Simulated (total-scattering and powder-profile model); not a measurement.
# Reading crystallite size from peak widths: Fe₃Co

Fe₃Co, tetragonal, space group P4/mmm (No. 123), with a = 4.024 Å and c = 2.828 Å (computed by DFT). The lines were simulated for Cu Kα₁ radiation with everything equal but the crystallites: large ones, ones of 20 nm and 5 nm, and ones with a microstrain of 0.2 %. The left panel shows the shape that the simulation gives one line, without its neighbours; the right one shows the widths of all lines.

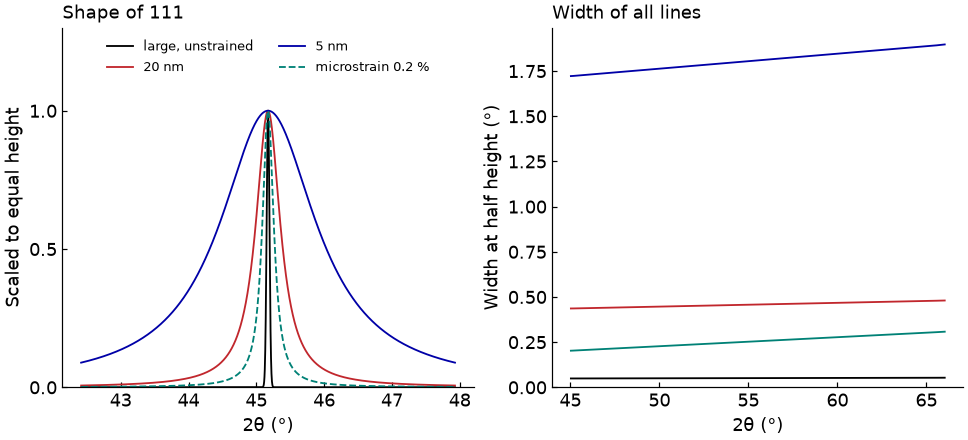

(111) at 45.2° is 0.049° wide for large, unstrained crystallites, which is the instrument's share, and 1.723° for crystallites of 5 nm. Scherrer's formula D = 0.9λ/(β cos θ), with the difference of 1.674° as β, gives 5.1 nm, close to the 5 nm put in. Microstrain, a spread of the lattice constants, broadens lines by 4ε tan θ and so acts most at high angles (0.202° to 0.307° wide over this range at 0.2 %), while the size broadens them by 1/cos θ, nearly evenly at low angles. That difference tells the two apart. The structure is taken as given: this run doesn't tell whether it is the form that the compound takes at room conditions.
